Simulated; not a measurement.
# Magnetic order in a calculation of GdSe

GdSe (space group Fm3̄m, No. 225). Collinear spins, PBE+U. Red arrows stand for moments up, blue ones for moments down; the arrows' direction in space is only a way to draw them. Other atoms are drawn small. Thin lines mark a cell that repeats in the calculation.

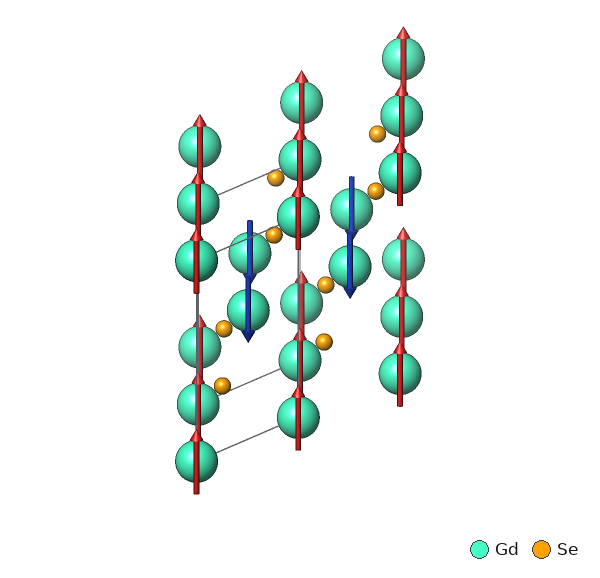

The Gd atoms carry 7.12 μB each, as the program attributes them to the atoms. Counted once each, as many moments point up as down, so the order is antiferromagnetic; the picture shows some atoms more than once. Seen from any one Gd atom, of the 12 Gd at 4.08 Å, 6 are parallel and 6 antiparallel; all six Gd at 5.77 Å are antiparallel. One run doesn't tell whether another order has a lower energy.

Run time: 3.4 s on 4 threads of Arm Neoverse V2, shared host (SCF, PBE+U, spin-polarised, GdSe, 4 atoms, k-mesh 8×8×4, cutoff 420 eV).
